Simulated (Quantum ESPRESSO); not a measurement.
# AlN (P6_3mc): modes at Γ and the response to a field, part 2 of 3

Which modes does AlN (P6_3mc) have at the zone centre?

Quantum ESPRESSO 7.5; DFT LDA, scalar-relativistic, plane waves, PseudoDojo norm-conserving pseudopotentials.

So far. Step 2 (A probe with smearing): A gap of 4.3 eV opens on this mesh, so the crystal is taken as an insulator; the start stands at -5.9 GPa. Step 4 (Ground state): The cell stands at 0.013 GPa, close enough for phonons. The relaxed cell has a = 3.082, c = 4.933 Å (conventional setting).

The database entry behind the starting cell differs from later determinations by our own check (inner coordinate u about 0.002 short), so it need not match the best structure at ambient conditions.

### Step 5. Zone-centre response

At q = 0 one unit cell holds all displacements; symmetry groups them into irreducible representations that are solved one by one. The response to a field gives ε∞ and the Born charges, which polar modes need.

The input, ph.in:

```
phonons
 &inputph
    prefix='x',
    outdir='./tmp',
    fildyn='g.dyn',
    tr2_ph=1.0d-18,
    epsil=.true.,
 /
0.000000000000 0.000000000000 0.000000000000
```

On the command line:

```console
$ OMP_NUM_THREADS=1 mpirun -n 4 ph.x -nk 4 -in ph.in > ph.out
```

The program printed:

```text
[banners, grids, parts of the stress and lines that vanish by symmetry left out]
[banner, memory and clock lines left out]
Program PHONON v.7.5

     ./tmp/x.save/

     IMPORTANT: XC functional enforced from input :
     Exchange-correlation= PW
                           (   1   4   0   0   0   0   0)
     Any further DFT definition will be discarded
     Please, verify this is what you really want

     G-vector sticks info

     Reading collected, re-writing distributed wavefunctions in ./tmp/

     Number and degeneracy of irreps per q-point
       N         xq(1)         xq(2)         xq(3)   N irreps
       1   0.000000000   0.000000000   0.000000000       8
        1   1   1   1   2   2   2   2

     Calculation of q =    0.0000000   0.0000000   0.0000000

     phonons

     bravais-lattice index     =            4
     lattice parameter (alat)  =       5.8242  a.u.
     unit-cell volume          =     273.8659 (a.u.)^3
     number of atoms/cell      =            4
     number of atomic types    =            2
     kinetic-energy cut-off    =      84.0000  Ry
     charge density cut-off    =     336.0000  Ry
     convergence threshold     =      1.0E-18
     beta                      =       0.7000
     number of iterations used =            4
     Exchange-correlation= PW
                           (   1   4   0   0   0   0   0)

     celldm(1)=    5.82420  celldm(2)=    0.00000  celldm(3)=    1.60066
     celldm(4)=    0.00000  celldm(5)=    0.00000  celldm(6)=    0.00000

     crystal axes: (cart. coord. in units of alat)
               a(1) = (  1.0000  0.0000  0.0000 )
               a(2) = ( -0.5000  0.8660  0.0000 )
               a(3) = (  0.0000  0.0000  1.6007 )

     reciprocal axes: (cart. coord. in units 2 pi/alat)
               b(1) = (  1.0000  0.5774 -0.0000 )
               b(2) = (  0.0000  1.1547  0.0000 )
               b(3) = (  0.0000 -0.0000  0.6247 )

     Atoms inside the unit cell:

     Cartesian axes

     site n.  atom      mass           positions (alat units)
        1  Al     26.9815   tau(    1) = (   -0.00000    0.57735   -0.00156  )
        2  Al     26.9815   tau(    2) = (    0.50000    0.28868    0.79877  )
        3  N      14.0070   tau(    3) = (   -0.00000    0.57735    0.60981  )
        4  N      14.0070   tau(    4) = (    0.50000    0.28868    1.41014  )

     Computing dynamical matrix for
                    q = (   0.0000000   0.0000000   0.0000000 )

     13 Sym.Ops. (with q -> -q+G )

     G cutoff =  288.7036  (  28315 G-vectors)     FFT grid: ( 36, 36, 60)
     number of k points=    36
                       cart. coord. in units 2pi/alat
        k(    1) = (   0.0000000   0.0000000   0.0000000), wk =   0.0061728
        k(    2) = (   0.0000000   0.0000000   0.1561859), wk =   0.0123457
        k(    3) = (   0.0000000   0.0000000  -0.3123717), wk =   0.0061728
        [... further k-points left out ...]

     PseudoPot. # 1 for Al read from file:
     ./pseudo/Al.upf
     Pseudo is Norm-conserving + core correction, Zval =  3.0
     Using radial grid of 1854 points,  6 beta functions with:
                l(1) =   0
                l(2) =   0
                l(3) =   1
                l(4) =   1
                l(5) =   2
                l(6) =   2

     PseudoPot. # 2 for N  read from file:
     ./pseudo/N.upf
     Pseudo is Norm-conserving + core correction, Zval =  5.0
     Using radial grid of 1058 points,  4 beta functions with:
                l(1) =   0
                l(2) =   0
                l(3) =   1
                l(4) =   1

     Mode symmetry, C_6v (6mm)  point group:

     Electric field:
     Dielectric constant
     Born effective charges as d Force / d E

     Atomic displacements:
     There are    8 irreducible representations

     Representation     1      1 modes -  To be done

     Representation     2      1 modes -  To be done

     Representation     3      1 modes -  To be done

     Representation     4      1 modes -  To be done

     Representation     5      2 modes -  To be done

     Representation     6      2 modes -  To be done

     Representation     7      2 modes -  To be done

     Representation     8      2 modes -  To be done

     Alpha used in Ewald sum =   2.8000

     Electric Fields Calculation

      iter #   1   av.it.:   7.3
      thresh= 1.000E-02 alpha_mix =  0.700 |ddv_scf|^2 =  4.197E-08

      iter #   2   av.it.:  12.9
      thresh= 2.049E-05 alpha_mix =  0.700 |ddv_scf|^2 =  5.261E-10

      iter #   3   av.it.:  13.2
      thresh= 2.294E-06 alpha_mix =  0.700 |ddv_scf|^2 =  1.742E-10

      iter #   4   av.it.:  12.3
      thresh= 1.320E-06 alpha_mix =  0.700 |ddv_scf|^2 =  1.966E-11

      iter #   5   av.it.:  12.6
      thresh= 4.434E-07 alpha_mix =  0.700 |ddv_scf|^2 =  9.457E-14

      iter #   6   av.it.:  12.4
      thresh= 3.075E-08 alpha_mix =  0.700 |ddv_scf|^2 =  4.399E-16

      iter #   7   av.it.:  12.7
      thresh= 2.097E-09 alpha_mix =  0.700 |ddv_scf|^2 =  1.001E-17

      iter #   8   av.it.:  12.8
      thresh= 3.163E-10 alpha_mix =  0.700 |ddv_scf|^2 =  3.490E-20

     End of electric fields calculation

          Dielectric constant in cartesian axis

          (       4.347007689       0.000000000       0.000000000 )
          (      -0.000000000       4.347007689       0.000000000 )
          (       0.000000000      -0.000000000       4.562034607 )

          Effective charges (d Force / dE) in cartesian axis without acoustic sum rule applied (asr)

           atom    1  Al    Mean Z*:        2.56237
      Ex  (        2.50837       -0.00000        0.00000 )
      Ey  (        0.00000        2.50837        0.00000 )
      Ez  (        0.00000       -0.00000        2.67036 )
           atom    2  Al    Mean Z*:        2.56237
      Ex  (        2.50837        0.00000        0.00000 )
      Ey  (        0.00000        2.50837        0.00000 )
      Ez  (       -0.00000       -0.00000        2.67036 )
           atom    3  N     Mean Z*:       -2.56193
      Ex  (       -2.50837        0.00000       -0.00000 )
      Ey  (        0.00000       -2.50837       -0.00000 )
      Ez  (        0.00000        0.00000       -2.66904 )
           atom    4  N     Mean Z*:       -2.56193
      Ex  (       -2.50837        0.00000        0.00000 )
      Ey  (        0.00000       -2.50837        0.00000 )
      Ez  (        0.00000        0.00000       -2.66904 )

          Effective charges Sum: Mean:        0.00088
              0.00000        0.00000       -0.00000
              0.00000        0.00000        0.00000
             -0.00000        0.00000        0.00264

          Effective charges (d Force / dE) in cartesian axis with asr applied:
           atom    1  Al    Mean Z*:        2.56215
      E*x (        2.50837       -0.00000        0.00000 )
      E*y (       -0.00000        2.50837       -0.00000 )
      E*z (        0.00000       -0.00000        2.66970 )
           atom    2  Al    Mean Z*:        2.56215
      E*x (        2.50837       -0.00000        0.00000 )
      E*y (       -0.00000        2.50837       -0.00000 )
      E*z (       -0.00000       -0.00000        2.66970 )
           atom    3  N     Mean Z*:       -2.56215
      E*x (       -2.50837        0.00000       -0.00000 )
      E*y (        0.00000       -2.50837       -0.00000 )
      E*z (        0.00000        0.00000       -2.66970 )
           atom    4  N     Mean Z*:       -2.56215
      E*x (       -2.50837        0.00000        0.00000 )
      E*y (        0.00000       -2.50837        0.00000 )
      E*z (        0.00000        0.00000       -2.66970 )

     Representation #   1 mode #   1

     Self-consistent Calculation

      iter #   1   av.it.:   7.2
      thresh= 1.000E-02 alpha_mix =  0.700 |ddv_scf|^2 =  1.475E-06

      iter #   2   av.it.:  11.4
      thresh= 1.215E-04 alpha_mix =  0.700 |ddv_scf|^2 =  1.289E-08

      iter #   3   av.it.:  11.7
      thresh= 1.135E-05 alpha_mix =  0.700 |ddv_scf|^2 =  2.701E-10

      iter #   4   av.it.:  12.1
      thresh= 1.643E-06 alpha_mix =  0.700 |ddv_scf|^2 =  6.936E-11

      iter #   5   av.it.:  11.4
      thresh= 8.329E-07 alpha_mix =  0.700 |ddv_scf|^2 =  8.165E-13

      iter #   6   av.it.:  11.6
      thresh= 9.036E-08 alpha_mix =  0.700 |ddv_scf|^2 =  1.825E-15

[...]
End of self-consistent calculation

     Convergence has been achieved

     Representation #   2 mode #   2

     Self-consistent Calculation

[...]
End of self-consistent calculation

     Convergence has been achieved

     Representation #   3 mode #   3

     Self-consistent Calculation

[...]
End of self-consistent calculation

     Convergence has been achieved

     Representation #   4 mode #   4

     Self-consistent Calculation

[...]
End of self-consistent calculation

     Convergence has been achieved

     Representation #   5 modes #   5   6

     Self-consistent Calculation

[...]
End of self-consistent calculation

     Convergence has been achieved

     Representation #   6 modes #   7   8

     Self-consistent Calculation

[...]
End of self-consistent calculation

     Convergence has been achieved

     Representation #   7 modes #   9  10

     Self-consistent Calculation

[...]
End of self-consistent calculation

     Convergence has been achieved

     Representation #   8 modes #  11  12

     Self-consistent Calculation

      iter #   1   av.it.:   7.4
      thresh= 1.000E-02 alpha_mix =  0.700 |ddv_scf|^2 =  4.803E-07

      iter #   2   av.it.:  12.6
      thresh= 6.930E-05 alpha_mix =  0.700 |ddv_scf|^2 =  6.865E-09

      iter #   3   av.it.:  12.6
      thresh= 8.286E-06 alpha_mix =  0.700 |ddv_scf|^2 =  5.473E-11

      iter #   4   av.it.:  12.5
      thresh= 7.398E-07 alpha_mix =  0.700 |ddv_scf|^2 =  4.838E-13

      iter #   5   av.it.:  12.3
      thresh= 6.955E-08 alpha_mix =  0.700 |ddv_scf|^2 =  2.724E-15

      iter #   6   av.it.:  12.4
      thresh= 5.219E-09 alpha_mix =  0.700 |ddv_scf|^2 =  1.408E-17

      iter #   7   av.it.:  12.5
      thresh= 3.752E-10 alpha_mix =  0.700 |ddv_scf|^2 =  4.050E-19

     End of self-consistent calculation

     Convergence has been achieved

     Number of q in the star =    1
     List of q in the star:
          1   0.000000000   0.000000000   0.000000000

          Dielectric constant in cartesian axis

          (       4.347007689       0.000000000       0.000000000 )
          (      -0.000000000       4.347007689       0.000000000 )
          (       0.000000000      -0.000000000       4.562034607 )

          Effective charges (d Force / dE) in cartesian axis without acoustic sum rule applied (asr)

           atom    1  Al    Mean Z*:        2.56237
      Ex  (        2.50837       -0.00000        0.00000 )
      Ey  (        0.00000        2.50837        0.00000 )
      Ez  (        0.00000       -0.00000        2.67036 )
           atom    2  Al    Mean Z*:        2.56237
      Ex  (        2.50837        0.00000        0.00000 )
      Ey  (        0.00000        2.50837        0.00000 )
      Ez  (       -0.00000       -0.00000        2.67036 )
           atom    3  N     Mean Z*:       -2.56193
      Ex  (       -2.50837        0.00000       -0.00000 )
      Ey  (        0.00000       -2.50837       -0.00000 )
      Ez  (        0.00000        0.00000       -2.66904 )
           atom    4  N     Mean Z*:       -2.56193
      Ex  (       -2.50837        0.00000        0.00000 )
      Ey  (        0.00000       -2.50837        0.00000 )
      Ez  (        0.00000        0.00000       -2.66904 )

          Effective charges Sum: Mean:        0.00088
              0.00000        0.00000       -0.00000
              0.00000        0.00000        0.00000
             -0.00000        0.00000        0.00264

          Effective charges (d Force / dE) in cartesian axis with asr applied:
           atom    1  Al    Mean Z*:        2.56215
      E*x (        2.50837       -0.00000        0.00000 )
      E*y (       -0.00000        2.50837       -0.00000 )
      E*z (        0.00000       -0.00000        2.66970 )
           atom    2  Al    Mean Z*:        2.56215
      E*x (        2.50837       -0.00000        0.00000 )
      E*y (       -0.00000        2.50837       -0.00000 )
      E*z (       -0.00000       -0.00000        2.66970 )
           atom    3  N     Mean Z*:       -2.56215
      E*x (       -2.50837        0.00000       -0.00000 )
      E*y (        0.00000       -2.50837       -0.00000 )
      E*z (        0.00000        0.00000       -2.66970 )
           atom    4  N     Mean Z*:       -2.56215
      E*x (       -2.50837        0.00000        0.00000 )
      E*y (        0.00000       -2.50837        0.00000 )
      E*z (        0.00000        0.00000       -2.66970 )

     Diagonalizing the dynamical matrix

     q = (    0.000000000   0.000000000   0.000000000 )

 **************************************************************************
     freq (    1) =       0.026000 [THz] =       0.867277 [cm-1]
     freq (    2) =       0.027723 [THz] =       0.924755 [cm-1]
     freq (    3) =       0.027723 [THz] =       0.924755 [cm-1]
     freq (    4) =       7.242362 [THz] =     241.579204 [cm-1]
     freq (    5) =       7.242362 [THz] =     241.579204 [cm-1]
     freq (    6) =      16.634428 [THz] =     554.864808 [cm-1]
     freq (    7) =      18.748471 [THz] =     625.381681 [cm-1]
     freq (    8) =      20.171861 [THz] =     672.860854 [cm-1]
     freq (    9) =      20.171861 [THz] =     672.860854 [cm-1]
     freq (   10) =      20.491883 [THz] =     683.535633 [cm-1]
     freq (   11) =      20.491883 [THz] =     683.535633 [cm-1]
     freq (   12) =      22.061573 [THz] =     735.894863 [cm-1]
 **************************************************************************

     Mode symmetry, C_6v (6mm)  point group:

     freq (   1-   1) =          0.9  [cm-1]   --> A_1             I+R
     freq (   2-   3) =          0.9  [cm-1]   --> E_1             I+R
     freq (   4-   5) =        241.6  [cm-1]   --> E_2             R
     freq (   6-   6) =        554.9  [cm-1]   --> B_1
     freq (   7-   7) =        625.4  [cm-1]   --> A_1             I+R
     freq (   8-   9) =        672.9  [cm-1]   --> E_2             R
     freq (  10-  11) =        683.5  [cm-1]   --> E_1             I+R
     freq (  12-  12) =        735.9  [cm-1]   --> B_1
```

Wall time 3.3 min (4 MPI ranks of Arm Neoverse V1, shared host).

Numbers from this step:

```
miss of the charge sum rule                                       : 0.002640 e
largest acoustic frequency at the zone centre before the sum rule : 0.92 cm⁻¹
highest optical zone-centre mode (no LO-TO term)                  : 735.9 cm⁻¹
lowest optical zone-centre mode                                   : 241.6 cm⁻¹
mean high-frequency dielectric constant                           : 4.419
largest Born charge in size (third of the trace)                  : 2.562 e
```

Born charge (rows field, columns displacement), before the sum rule (e), principal values of the symmetric part by kind of site:

| atom | atoms with these values | low | middle | high | mean |
| --- | --- | --- | --- | --- | --- |
| Al1 | 2 | 2.51 | 2.51 | 2.67 | 2.56 |
| N3 | 2 | -2.67 | -2.51 | -2.51 | -2.56 |

In full for N3:

```
-2.51  0.00  0.00
 0.00 -2.51  0.00
 0.00  0.00 -2.67
```

High-frequency dielectric tensor:

```
4.35 0.00 0.00
0.00 4.35 0.00
0.00 0.00 4.56
```

The acoustic modes at Γ come out as far as 0.9 cm⁻¹ from zero, where they should vanish, a small numerical error; the Born charges miss their sum rule by 0.0026 e, which is good.

### Step 6. Modes with the sum rule

A rigid shift of the crystal must cost nothing, but grids and finite bases break this; the acoustic sum rule is imposed before the matrix is diagonalised again. With Born charges the intensities follow, and the static dielectric tensor.

The input, dynmat.in:

```
 &input
    fildyn='g.dyn',
    asr='crystal',
    fileig='dynmat.eig',
    lperm=.true.,
 /
```

On the command line:

```console
$ dynmat.x -in dynmat.in > dynmat.out
```

The program printed:

```text
[banner, memory and clock lines left out]
Program DYNMAT v.7.5

     Reading Dynamical Matrix from file g.dyn
     ...Force constants read
     ...epsilon and Z* read
     Acoustic Sum Rule: || Z*(ASR) - Z*(orig)|| =    1.318078E-03
     Acoustic Sum Rule: ||dyn(ASR) - dyn(orig)||=    4.028632E-06
     A direction for q was not specified:TO-LO splitting will be absent

     Polarizability (A^3 units)
     multiply by 0.467386 for Clausius-Mossotti correction
        10.809068   -0.000000    0.000000
         0.000000   10.809068   -0.000000
         0.000000    0.000000   11.503492

     IR activities are in (D/A)^2/amu units

# mode   [cm-1]    [THz]      IR
    1     -0.00   -0.0000    0.0000
    2     -0.00   -0.0000    0.0000
    3      0.00    0.0000    0.0000
    4    241.58    7.2424    0.0000
    5    241.58    7.2424    0.0000
    6    554.86   16.6344    0.0000
    7    625.38   18.7485   35.6677
    8    672.86   20.1719    0.0000
    9    672.86   20.1719    0.0000
   10    683.54   20.4919   31.4871
   11    683.54   20.4919   31.4871
   12    735.89   22.0616    0.0000

Electronic dielectric permittivity tensor (relative, adimensional)
         4.347008   -0.000000    0.000000
         0.000000    4.347008   -0.000000
         0.000000    0.000000    4.562035

 ... with zone-center polar mode contributions
         7.888795    0.000000    0.000000
         0.000000    7.888795   -0.000000
         0.000000   -0.000000    9.354916

[end of the log left out, with the tail of the file of modes that dynmat.x writes under the same name]
```

Elapsed: 0.47 s, on 1 thread.

Read from the output:

```yaml
mean_static_dielectric_constant: 8.377
```

Unit eigenvectors of the mass-weighted matrix after the sum rule; no LO-TO term. Modes at Γ, with each element's share of the kinetic energy:

| mode | frequency (cm⁻¹) | symmetry | Al % | N % |
| --- | --- | --- | --- | --- |
| 1 | 0.0 | acoustic | 66 | 34 |
| 2 | 0.0 | acoustic | 66 | 34 |
| 3 | 0.0 | acoustic | 66 | 34 |
| 4 | 241.6 | E2 | 71 | 29 |
| 5 | 241.6 | E2 | 71 | 29 |
| 6 | 554.9 | B1 | 100 | 0 |
| 7 | 625.4 | A1 | 34 | 66 |
| 8 | 672.9 | E2 | 29 | 71 |
| 9 | 672.9 | E2 | 29 | 71 |
| 10 | 683.5 | E1 | 34 | 66 |
| 11 | 683.5 | E1 | 34 | 66 |
| 12 | 735.9 | B1 | 0 | 100 |

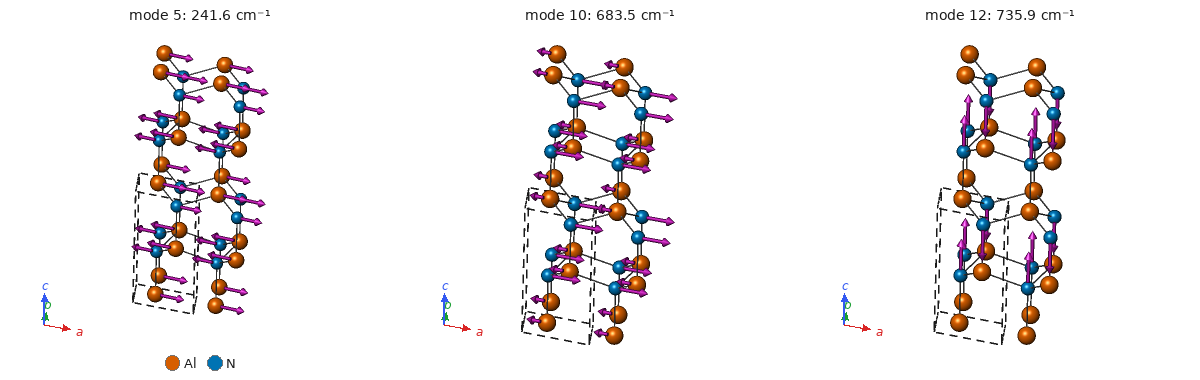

Displacement patterns of modes 5, 10 and 12 at Γ; arrows are exaggerated. 2×2×2 cells are drawn. Some periodic images of atoms are drawn too.

Degenerate modes summed, no LO-TO term. Lines of the infrared spectrum (strongest = 100):

| position (cm⁻¹) | lines merged | label | IR intensity, relative |
| --- | --- | --- | --- |
| 242 | 2 | E2 | 0.0 |
| 555 | 1 | B1 | 0.0 |
| 625 | 1 | A1 | 57 |
| 673 | 2 | E2 | 0.0 |
| 684 | 2 | E1 | 100 |
| 736 | 1 | B1 | 0.0 |

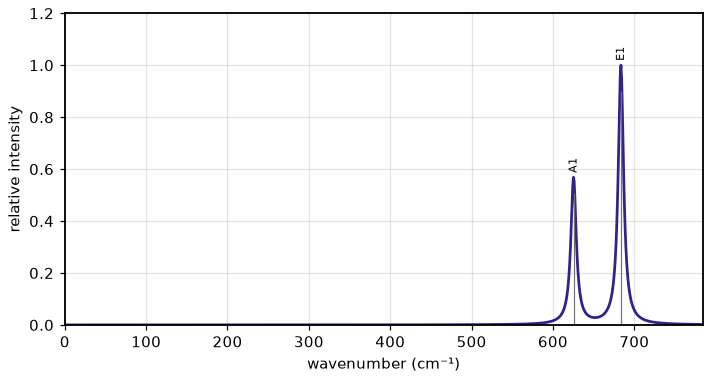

The infrared spectrum, broadened with Lorentzians of width 8 cm⁻¹; bars mark the lines.

Static dielectric tensor (ions relaxed, fixed cell):

```
7.89 0.00 0.00
0.00 7.89 0.00
0.00 0.00 9.35
```

The rule moves no optical mode by more than 0.1 cm⁻¹.

(Part 2 of 3 ends here.)

[Host names and launcher messages were left out of these logs when they were recorded.]

[Logs are printed without paths, hosts, clocks, repeated set-up lines and the standing remarks that a program may print on its own settings, such as how far it seeks lower states.]

[Hosts, paths, dates, database ids (printed as entryN), source tags and the programs' standing remarks are cut or masked in the printed files.]
